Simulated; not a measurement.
# The crystal structure of ZrRuAs

ZrRuAs (space group P6̄2m, No. 189), with a = 6.594 Å and c = 3.922 Å. This is the relaxed structure, by r²SCAN.

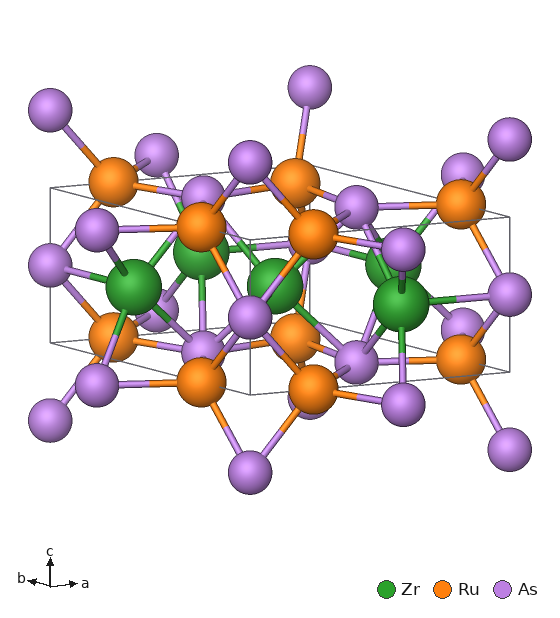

The frame is the conventional cell. Atoms beyond the cell are drawn where they complete the neighbours of those inside.

**By how many As atoms is Zr surrounded, and in which shape?** Five As, at the corners of a square pyramid, 2.76–2.79 Å away.

**How many As atoms surround each Ru, and how are they arranged?** Four As, at the corners of a distorted tetrahedron, 2.54 Å away.

Cost of the run (cell relaxation, r2SCAN, ZrAsRu, 9 atoms, k-mesh 6×6×8, cutoff 500 eV): 39 s of wall time on 4 threads of AMD EPYC 9R45 (Zen 5), shared host.
